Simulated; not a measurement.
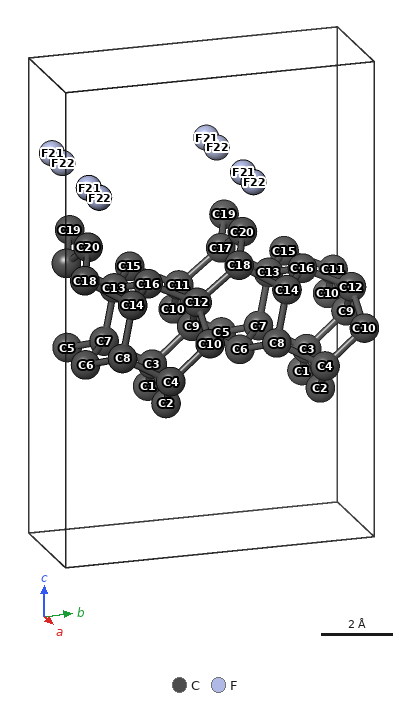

Figure 1. The structure as given in the input (ball-and-stick view of the 1 × 2 repeat of the cell, with the vacuum cut short, seen slightly off an axis; atoms are numbered from 1 in the order of the input). An atom can appear more than once, as a periodic image.

## Run report: C$_{10}$F, single-point calculation (part 1 of 2)

- system: C$_{10}$F (slab, 22 atoms in the cell)
- method: DFT PBE, scalar-relativistic, plane waves, PAW, PAW set soft_1, no spin polarisation

The structure derives from an entry of the Crystallography Open Database. Figures and captions count atoms from 1; the log counts them from 0 in places.

### Input file
```yaml
crystal:
  lattice:
    - [5.0231639039, 0.0, 0.0]
    - [-1.255790976, 4.7123390274, 0.0]
    - [0.0, 0.0, 22.5881796767]
  atoms:
    - { symbol: C, position: [0.1817270501, 0.7269082003, 0.1770837694] }
    - { symbol: C, position: [0.6817270501, 0.7269082003, 0.1770837694] }
    - { symbol: C, position: [0.4247982874, 0.6991931497, 0.2162749884] }
    - { symbol: C, position: [0.9247982874, 0.6991931497, 0.2162749884] }
    - { symbol: C, position: [0.0586753989, 0.2347015955, 0.2305120015] }
    - { symbol: C, position: [0.5586753989, 0.2347015955, 0.2305120015] }
    - { symbol: C, position: [0.3511126074, 0.4044504294, 0.2482688348] }
    - { symbol: C, position: [0.8511126074, 0.4044504294, 0.2482688348] }
    - { symbol: C, position: [0.4849897188, 0.9399588753, 0.2625058479] }
    - { symbol: C, position: [0.9849897188, 0.9399588753, 0.2625058479] }
    - { symbol: C, position: [0.2292626794, 0.9170064995, 0.3042179586] }
    - { symbol: C, position: [0.7292626794, 0.9170064995, 0.3042179586] }
    - { symbol: C, position: [0.3665495776, 0.4663725102, 0.3154390383] }
    - { symbol: C, position: [0.8665495776, 0.4663725102, 0.3154390383] }
    - { symbol: C, position: [0.1543040089, 0.6171751838, 0.3306208361] }
    - { symbol: C, position: [0.6543040089, 0.6171751838, 0.3306208361] }
    - { symbol: C, position: [0.2933854647, 0.173795389, 0.3493247102] }
    - { symbol: C, position: [0.7933854647, 0.173795389, 0.3493247102] }
    - { symbol: C, position: [0.0625066311, 0.2503426681, 0.3802068073] }
    - { symbol: C, position: [0.5625066311, 0.2503426681, 0.3802068073] }
    - { symbol: F, position: [-0.097959714, 1.173795389, 0.4722903673] }
    - { symbol: F, position: [0.1847306435, 1.173795389, 0.4722903673] }
basis:
  ecutwfc: 420
kpoints:
  mp_grid: { grid: [6, 6, 1] }
hamiltonian:
  xc: pbe
  pseudopotentials: { kind: paw, paw: { folder: soft_1 } }
scf:
  occupations: { method: gaussian, width: 0.05 }
output:
  forces: true
  eigenvalues: true
  write_density: true
  write_potential: true
  elf: true
  volumetric_format: npy
efield:
  axis: 3
  dipole_correction: true
  ramp_width: 0.04
```

Run on 2 threads of Arm Neoverse V1, 24 GiB of memory available, shared host.

Run as:
```bash
dft run input.yaml --threads 2 --pin off --max-ram 6144MiB --backend cpu --events-out ev --progress --plain --runs-dir out
```

### What the program printed
```
Engine: dft, aarch64-unknown-linux-gnu
Pseudopotentials: kind: paw
Pseudopotential: C, paw, valence charge 4, recommended cutoff 420 eV (normal), [file]
Pseudopotential: F, paw, valence charge 7, recommended cutoff 420 eV (normal), [file]
Functional definition: PBE
  parameter kappa = 0.804
  parameter beta = 0.06672455060314922
  exchange = pbe_x(kappa = kappa, mu = beta*pi^2/3)
  correlation = pbe_c(beta = beta)
Crystal: 22 atoms, lattice volume = 534.681 Å³
Basis set: ecut = 420 eV, 10443 PW (Γ), exchange–correlation on 72×72×320 points (8 copies of the dense FFT grid, shifted against one another)
Bands: 69, of which v1, the nominal top of the filled ones, is band 47 counted from 1 (46 counted from 0)
Symmetry: 1 space group operations
Space group: P1 (ITA 1), of the structure as read, at distance tolerance 8.1e-5 Å
k-points: 20 of 36 (time reversal used)
Non-local potential: C, projectors of the file, l = 0: 2, l = 1: 2, l = 2: 1
Non-local potential: F, projectors of the file, l = 0: 2, l = 1: 2, l = 2: 1
PAW form: soft (Blöchl's): semilocal exchange-correlation on the pseudo side does not see the compensation charge
PAW one-centre angular grid: C, 110 points (default); XC on 64 Gauss nodes
PAW one-centre angular grid: F, 110 points (default); XC on 64 Gauss nodes
Initial wavefunctions: pseudopotential atomic-orbital guess
Functional: x = pbe(κ = 0.804, μ = 0.2195149727645171), c = pbe(β = 0.06672455060314922)
SCF iter   1: F=—  HF=-6610.440281 eV  |F-HF|=—  |Δ(HF+E_count)|=         —  Δρ=7.59e-2  dr2=2.64e1  ethr=3.10e-3  p=0.000 e·Å  D=1.78e-8 V/Å  ΔV_dip=-0.00 eV  dr2_dipole=2.37e0  V_vac-E_F(+/−)=8.07/8.07 eV  ⟨swp⟩=7.3  Hψ=7088  notcnv=0  defer=152
efield: sawtooth ramp at fractional position 0.8047 (placed from the atoms, in the widest stretch of the axis that holds none; the zero of the levels goes with the place), width 0.0400; the density the first Hamiltonian is built on has a dipole p = 0.000 e·Å; the dipole correction subtracts the counter field D = 1.78e-8 V/Å, which shifts the + side's vacuum level by -0.00 eV against the − side's; the planar-averaged density in the ramp window peaks in size at 8.4e-8 e/Å³
preconditioner: auto → LDOS  [metal: Δε(μ)=0.029 eV  Ē_g=14.562 eV  σ=0.050 eV  W_gap=0.31  n_scr=76 (ndim 8)  ℏωp=15.6 eV  f_vac=0.636  D(μ)=7.43/eV (n_scr^D=38)  β→1.0]
SCF iter   2: F=—  HF=-6604.444787 eV  |F-HF|=—  |Δ(HF+E_count)|=    6.00e0  Δρ=2.62e-2  dr2=4.84e0  ethr=3.10e-3  p=0.066 e·Å  D=2.24e-2 V/Å  ΔV_dip=-0.51 eV  dr2_dipole=5.05e-1  V_vac-E_F(+/−)=7.06/7.56 eV  ⟨swp⟩=3.8  Hψ=3591  notcnv=0  defer=300
SCF iter   3: F=—  HF=-6604.115500 eV  |F-HF|=—  |Δ(HF+E_count)|=   3.29e-1  Δρ=9.88e-3  dr2=7.79e-1  ethr=3.10e-3  p=0.071 e·Å  D=2.39e-2 V/Å  ΔV_dip=-0.54 eV  dr2_dipole=6.31e-2  V_vac-E_F(+/−)=6.91/7.45 eV  ⟨swp⟩=2.0  Hψ=2287  notcnv=0  defer=300
SCF iter   4: F=—  HF=-6604.050900 eV  |F-HF|=—  |Δ(HF+E_count)|=   6.46e-2  Δρ=4.12e-3  dr2=1.46e-1  ethr=8.29e-4  p=0.085 e·Å  D=2.89e-2 V/Å  ΔV_dip=-0.65 eV  dr2_dipole=2.47e-2  V_vac-E_F(+/−)=6.69/7.34 eV  ⟨swp⟩=3.0  Hψ=2055  notcnv=0  defer=300
SCF iter   5: F=—  HF=-6604.040277 eV  |F-HF|=—  |Δ(HF+E_count)|=   1.06e-2  Δρ=1.62e-3  dr2=2.76e-2  ethr=1.55e-4  p=0.090 e·Å  D=3.04e-2 V/Å  ΔV_dip=-0.69 eV  dr2_dipole=4.71e-3  V_vac-E_F(+/−)=6.60/7.29 eV  ⟨swp⟩=2.0  Hψ=1860  notcnv=0  defer=300
SCF iter   6: F=—  HF=-6604.040350 eV  |F-HF|=—  |Δ(HF+E_count)|=   7.27e-5  Δρ=7.28e-4  dr2=3.57e-3  ethr=2.94e-5  p=0.090 e·Å  D=3.05e-2 V/Å  ΔV_dip=-0.69 eV  dr2_dipole=6.89e-5  V_vac-E_F(+/−)=6.55/7.24 eV  ⟨swp⟩=2.6  Hψ=1856  notcnv=0  defer=300
SCF iter   7: F=—  HF=-6604.040694 eV  |F-HF|=—  |Δ(HF+E_count)|=   3.44e-4  Δρ=3.53e-4  dr2=1.88e-3  ethr=3.80e-6  p=0.088 e·Å  D=2.96e-2 V/Å  ΔV_dip=-0.67 eV  dr2_dipole=2.90e-4  V_vac-E_F(+/−)=6.55/7.22 eV  ⟨swp⟩=1.3  Hψ=1216  notcnv=0  defer=300
SCF iter   8: F=—  HF=-6604.040680 eV  |F-HF|=—  |Δ(HF+E_count)|=   1.40e-5  Δρ=1.46e-4  dr2=3.26e-4  ethr=2.00e-6  p=0.086 e·Å  D=2.91e-2 V/Å  ΔV_dip=-0.66 eV  dr2_dipole=4.04e-5  V_vac-E_F(+/−)=6.55/7.21 eV  ⟨swp⟩=1.8  Hψ=1121  notcnv=0  defer=300
SCF iter   9: F=—  HF=-6604.040790 eV  |F-HF|=—  |Δ(HF+E_count)|=   1.09e-4  Δρ=4.88e-5  dr2=3.45e-5  ethr=3.47e-7  p=0.085 e·Å  D=2.89e-2 V/Å  ΔV_dip=-0.65 eV  dr2_dipole=2.51e-6  V_vac-E_F(+/−)=6.55/7.21 eV  ⟨swp⟩=2.2  Hψ=1442  notcnv=0  defer=300
SCF iter  10: F=—  HF=-6604.040979 eV  |F-HF|=—  |Δ(HF+E_count)|=   1.90e-4  Δρ=1.67e-5  dr2=4.10e-6  ethr=3.67e-8  p=0.085 e·Å  D=2.89e-2 V/Å  ΔV_dip=-0.65 eV  dr2_dipole=1.08e-6  V_vac-E_F(+/−)=6.56/7.21 eV  ⟨swp⟩=2.6  Hψ=1938  notcnv=0  defer=300
SCF iter  11: F=—  HF=-6604.040981 eV  |F-HF|=—  |Δ(HF+E_count)|=   1.34e-6  Δρ=7.02e-6  dr2=3.02e-7  ethr=4.36e-9  p=0.085 e·Å  D=2.89e-2 V/Å  ΔV_dip=-0.65 eV  dr2_dipole=2.22e-9  V_vac-E_F(+/−)=6.56/7.21 eV  ⟨swp⟩=2.6  Hψ=1933  notcnv=0  defer=300
SCF iter  12: F=-6604.040982 eV  HF=-6604.040982 eV  |F-HF|=2.23e-7  |Δ(HF+E_count)|=   1.30e-6  Δρ=2.32e-6  dr2=5.31e-8  ethr=1.06e-10  p=0.086 e·Å  D=2.89e-2 V/Å  ΔV_dip=-0.65 eV  dr2_dipole=6.47e-9  V_vac-E_F(+/−)=6.56/7.21 eV  ⟨swp⟩=32.9  Hψ=16944  notcnv=0
SCF 1 converged in 12 iterations: F = -6604.040982 eV  dr2 = 5.31e-8
  greatest PAW one-centre occupation: 0.940 electrons in one spin orbital (limit 2), on the F atom at site 21 (counted from 0), in its partial waves of l = 0
```

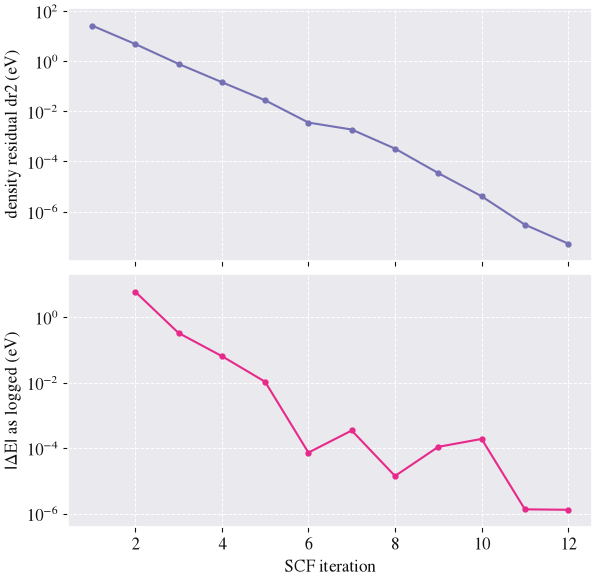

Figure 2. Convergence of the self-consistent field: density residual dr2 and size of the energy change against the SCF iteration. The residual falls at every step.

```
WARN: The output density's exchange-correlation potential varies sharply where the density is thin. Do not read a vacuum level from v_tot or v_xc, or from such a field of the output density. On a cell that repeats whose density bears no net charge and no dipole along the vacuum's axis use v_es (v_loc + v_h of the components); under efield.dipole_correction with no amplitude use v_es + v_field, which holds any external_charges[].barrier, or the levels of the report's work_function block, which leave it out; under a non-zero efield.amplitude the vacuum is tilted and has no level; on a cell that repeats and bears such a dipole with no correction it is tilted too, and efield.dipole_correction with no amplitude gives each side of its ramp a level where efield: is served; in a cell that repeats whose density bears a net charge (total_charge, or a fill off its count) it is curved and has none; of a slab under crystal.periodic whose density bears no net charge use v_es, which has a level on each side, short of where the two are joined; of another it falls or rises all the way out and has none; of a slab beside external_charges read slab_vacuum_level instead, which it has where they leave it neutral. The grid or the basis barely resolves most such structure, and the values can differ between equally converged runs; as a rule a tighter scf.convergence.dr2_threshold does not remove it. Where the density itself ripples (under the LDA too) a higher basis.ecutwfc lessens it. The files hold the spikes' plane waves up to the density's cutoff. Files: v_tot_of_output_density and the like, and their columns of v_z.tsv (output.write_potential); v_xc_of_output_density and the like, and their columns of v_comp_z.tsv (output.write_potential_components). Measured: with its Gaussian average of σ = 0.25 Å subtracted twice, the exchange-correlation potential is over 0.1 eV at 1089 of the grid points where the equally averaged density (valence and model cores) is under 1e-3 e/Å³, and 1.24 eV at the most among them, at an averaged density of 9.5e-4 e/Å³. The input density's (outcome.potential() and, of a run that writes arrays, v_tot and v_xc) is over 0.1 eV, so measured, at 1625 points of its own thin density, 1.24 eV at the most. See output.write_potential in the manual, Limitations
SCF converged after 12 iterations
Free energy (F): -6604.040982 eV
Harris-Foulkes:  -6604.040982 eV  (|F-HF|=2.23e-7)
Internal energy: -6604.031711 eV  (E = F + TS)
E sigma→0 (E₀):  -6604.036347 eV
Entropy (-TS):   -0.009271 eV (-0.421 meV/atom)
Fermi energy:    -2.058850 eV
Dipole field:    D = 0.029010 V/Å  (p = 0.085720 e·Å, saw-weighted, corrected)
Work function:   Φ+ = 6.5549 eV   Φ− = 7.2102 eV
Levels:          The Fermi level and band energies are counted from a zero that moves with the ramp; work functions are not
```

Cost: the PBE single point behind this (22 atoms in its input) took 64 s of wall time on 2 threads of Arm Neoverse V1. The machine was shared with other jobs. The program was a development build.
